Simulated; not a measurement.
**Single-point calculation, with input and output: LaHg₂**

The run: single-point calculation of LaHg₂ (P6/mmm, 3 atoms in the cell). Method and program: DFT PBEsol, scalar-relativistic, plane waves, PAW, no spin polarisation.

The structure derives from an entry of the Crystallography Open Database. Figures and captions count atoms from 1; the log counts them from 0 in places.

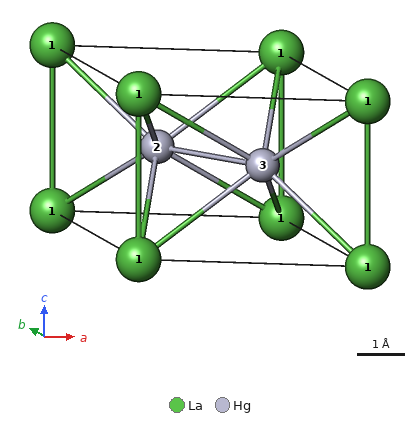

The structure as given in the input (ball-and-stick view of the cell of the calculation, seen slightly off an axis; atoms are numbered from 1 in the order of the input).

Input file
```yaml
crystal:
  lattice:
    - [4.958, 0.0, 0.0]
    - [-2.479, 4.293753952, 0.0]
    - [0.0, 0.0, 3.64]
  atoms:
    - { symbol: La, position: [0.0, 0.0, 0.0] }
    - { symbol: Hg, position: [0.3333333333, 0.6666666667, 0.5] }
    - { symbol: Hg, position: [0.6666666667, 0.3333333333, 0.5] }
basis:
  ecutwfc: 420
  fft_grid_basis: typed
kpoints:
  mp_grid: { grid: [9, 9, 10] }
hamiltonian:
  xc: pbesol
  pseudopotentials: { kind: paw }
scf:
  occupations: { method: gaussian, width: 0.05 }
output:
  forces: true
  stress: true
  eigenvalues: true
  bader: true
  write_density: true
  volumetric_format: npy
```

Run on 1 thread of Arm Neoverse N1, 98 GiB of memory available, shared host.

Command:
```bash
dft run input.yaml --threads 1 --pin off --max-ram 2560MiB --backend cpu --events-out ev --progress --plain --runs-dir out
```

What the program printed
```
Engine: dft, aarch64-unknown-linux-gnu
Pseudopotentials: kind: paw
Pseudopotential: La, paw, valence charge 11, recommended cutoff 420 eV (normal), La.paw
Pseudopotential: Hg, paw, valence charge 20, recommended cutoff 420 eV (normal), Hg.paw
Functional definition: PBEsol
  exchange = pbesol_x
  correlation = pbesol_c
Crystal: 3 atoms, lattice volume = 77.490 Å³
Basis set: ecut = 420 eV, 1519 PW (Γ), exchange–correlation on 72×72×50 points (8 copies of the dense FFT grid, shifted against one another)
Bands: 31, of which v1, the nominal top of the filled ones, is band 26 counted from 1 (25 counted from 0)
Symmetry: 24 space group operations
Space group: P6/mmm (ITA 191), of the structure as read, at distance tolerance 4.3e-5 Å
k-points: 72 of 810
Non-local potential: La, projectors of the file, l = 0: 3, l = 1: 2, l = 2: 2, l = 3: 3
Non-local potential: Hg, projectors of the file, l = 0: 3, l = 1: 2, l = 2: 2, l = 3: 1
PAW form: soft (Blöchl's): semilocal exchange-correlation on the pseudo side does not see the compensation charge
PAW frozen core: La, regenerated for the run's functional, and the local potential with it (the file was generated under x = pbe(κ = 0.804, μ = 0.2195149727645171), c = pbe(β = 0.06672455060314922))
PAW frozen core: Hg, regenerated for the run's functional, and the local potential with it (the file was generated under x = pbe(κ = 0.804, μ = 0.2195149727645171), c = pbe(β = 0.06672455060314922))
PAW one-centre angular grid: La, 590 points (default); XC on 64 Gauss nodes
PAW one-centre angular grid: Hg, 590 points (default); XC on 64 Gauss nodes
Initial density: superposition of atomic densities (neutral atoms: chi_scale 0, normalization atom), corrected by the library's trained network
Initial wavefunctions: pseudopotential atomic-orbital guess
Functional: x = pbesol(κ = 0.804, μ = 0.12345679012345678), c = pbesol(β = 0.046)
SCF iter   1: F=—  HF=-33499.062300 eV  |F-HF|=—  |Δ(HF+E_count)|=         —  Δρ=4.49e-3  dr2=2.39e-2  ethr=1.77e-3  ⟨swp⟩=4.8  Hψ=7474  notcnv=0
preconditioner: auto → Kerker (q_TF=auto, 2.545 Å⁻¹)  [metal: Δε(μ)=0.028 eV  Ē_g=9.451 eV  σ=0.050 eV  W_gap=0.31  n_scr=26 (ndim 8)  ℏωp=24.2 eV  f_vac=0.000  D(μ)=3.08/eV (n_scr^D=26)]
SCF iter   2: F=—  HF=-33499.058999 eV  |F-HF|=—  |Δ(HF+E_count)|=   3.30e-3  Δρ=2.46e-3  dr2=8.26e-3  ethr=4.68e-5  ⟨swp⟩=2.2  Hψ=4831  notcnv=0  defer=74
SCF iter   3: F=—  HF=-33499.057032 eV  |F-HF|=—  |Δ(HF+E_count)|=   1.97e-3  Δρ=3.76e-4  dr2=1.38e-4  ethr=1.62e-5  ⟨swp⟩=2.2  Hψ=2866  notcnv=0  defer=74
SCF iter   4: F=—  HF=-33499.056992 eV  |F-HF|=—  |Δ(HF+E_count)|=   3.96e-5  Δρ=1.72e-4  dr2=3.88e-5  ethr=2.71e-7  ⟨swp⟩=2.0  Hψ=3393  notcnv=0  defer=74
SCF iter   5: F=—  HF=-33499.056994 eV  |F-HF|=—  |Δ(HF+E_count)|=   2.24e-6  Δρ=3.87e-5  dr2=1.64e-6  ethr=7.61e-8  ⟨swp⟩=2.1  Hψ=3391  notcnv=0  defer=74
SCF iter   6: F=-33499.056994 eV  HF=-33499.056994 eV  |F-HF|=1.45e-8  |Δ(HF+E_count)|=   4.78e-8  Δρ=9.99e-6  dr2=9.84e-8  ethr=1.96e-10  ⟨swp⟩=7.7  Hψ=11806  notcnv=0
SCF 1 converged in 6 iterations: F = -33499.056994 eV  dr2 = 9.84e-8
  greatest PAW one-centre occupation: 1.000 electrons in one spin orbital (limit 2), on the Hg atom at site 2 (counted from 0), in its partial waves of l = 0
SCF converged after 6 iterations
Free energy (F): -33499.056994 eV
Harris-Foulkes:  -33499.056994 eV  (|F-HF|=1.45e-8)
Internal energy: -33499.052900 eV  (E = F + TS)
E sigma→0 (E₀):  -33499.054947 eV
Entropy (-TS):   -0.004094 eV (-1.365 meV/atom)
Fermi energy:    14.696497 eV
--- Per-component energies (eV) ---
  E_band       = -811.802510
  E_kinetic    = 1400.169960
  E_local      = -6042.903902  (includes V_loc(G=0)·N_el)
  E_nonlocal   = 245.165874
  E_hartree    = 2604.052289
  E_xc         = -578.406035
  E_vxc        = -673.556721  (∫ρ·V_xc dr)
  E_paw        = -24927.522489  (= ΣΔE_a)
  E_vpaw       = -948.794210  (= ΣTr[D̂ρ^β])
  E_aug_tail   = 0.001773  (compensation charges beyond the density's cutoff)
  E_ewald      = -6200.437183
  E_core_change = 0.826812  (= ΣΔE_core)
  E_smearing   = -0.004094  (= −TS)
  E_closure    = 0.000000  (closes the sum)
  Σ components = -33499.056994   (vs F -33499.056994, Δ=0.00e0)
--- Forces (eV/Å), atoms counted from 1 ---
  atom   1  La    -0.00000000     0.00000000     0.00000000
  atom   2  Hg     0.00000000    -0.00000000     0.00000000
  atom   3  Hg    -0.00000000     0.00000000     0.00000000
  max |Σ_I F_I| component: 4.21e-30 eV/Å
--- Stress (GPa, compression-positive) ---
       -0.244078       0.000000       0.000000
        0.000000      -0.244078       0.000000
        0.000000       0.000000      -1.697736
  P = ⅓ Tr σ = -0.7286 GPa (-7.286 kbar)
--- Band table (eV; the first three rows and the last of 72) ---
  k-point 0: bands = ["-100.7508", "-100.7466", "-49.1460", "-49.1460", "-49.1022", "-49.0917", "-49.0864", "-49.0864", "-18.3396", "-2.0517", "-2.0517", "-1.5921", "6.1100", "6.9538", "7.0992", "7.0992", "7.2360", "7.2360", "7.5312", "7.5312", "7.5708", "7.9155", "7.9155", "13.6705", "13.6705", "14.2884", "14.4852", "16.1724", "16.1724", "16.3308", "16.4505"]
  k-point 1: bands = ["-100.7508", "-100.7466", "-49.1459", "-49.1459", "-49.1025", "-49.0920", "-49.0864", "-49.0864", "-18.3307", "-2.0390", "-2.0390", "-1.7032", "6.1876", "7.0804", "7.0919", "7.0919", "7.2027", "7.2027", "7.5002", "7.5002", "7.6375", "7.9170", "7.9170", "13.8239", "13.8239", "14.3609", "14.7080", "16.1586", "16.1586", "16.2229", "16.4528"]
  k-point 2: bands = ["-100.7508", "-100.7465", "-49.1459", "-49.1459", "-49.1032", "-49.0927", "-49.0864", "-49.0864", "-18.3073", "-2.0054", "-2.0054", "-1.9798", "6.3540", "7.0378", "7.0378", "7.1553", "7.1553", "7.4236", "7.4236", "7.4835", "7.8167", "7.9154", "7.9154", "14.2507", "14.2507", "14.5870", "15.0029", "15.8242", "16.0930", "16.0930", "16.4588"]
  k-point 71: bands = ["-100.7487", "-100.7487", "-49.1511", "-49.1160", "-49.1160", "-49.1000", "-49.1000", "-49.0809", "-18.2420", "-2.5703", "-1.9781", "-1.9781", "6.4616", "6.7155", "6.7555", "6.7555", "7.4010", "7.4010", "7.9540", "8.0644", "8.0644", "8.5970", "10.1993", "10.1993", "14.1003", "14.1003", "15.0662", "16.2305", "16.2305", "16.2345", "16.3566"]
--- Bader charges: 3 sites ---
  site symbol  charge [e]  shift [e]
     0     La      1.3619     0.0000
     1     Hg     -0.6810     0.0000
     2     Hg     -0.6810     0.0000
  estimated error of the sums over rays = 2.6e-4 e
```

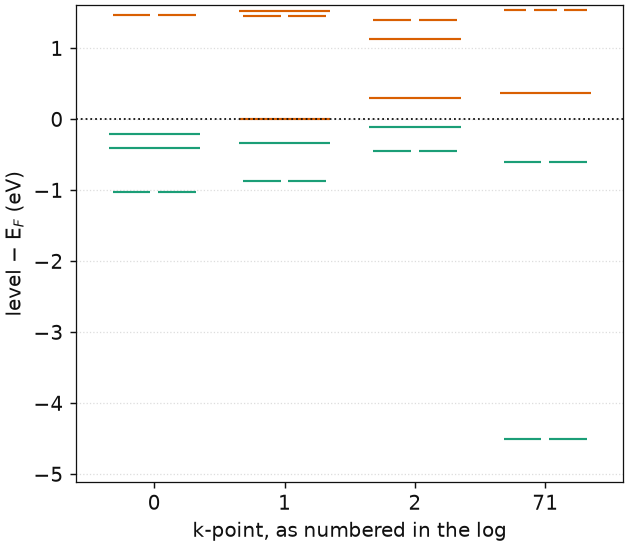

Kohn–Sham levels near the Fermi level (dotted) at the few k-points that the log prints; levels within 0.02 eV of each other stand side by side. The system is metallic on the full mesh.

Summary

| quantity | value |
| --- | --- |
| outcome | converged |
| space group (tolerance 0.01 Å) | P6/mmm (191) |
| electrons treated | 51 |
| free energy | −33499.0570 eV |
| Fermi energy | 14.696 eV |
| gap on the k-point mesh | none (metallic) |
| pressure | −0.73 GPa |
| largest force (length of the vector) | under 0.001 eV/Å |
| wall time | 32 s |
| peak memory | 0.42 GiB |

Notes

Spin–orbit coupling is left out, which matters for Hg.
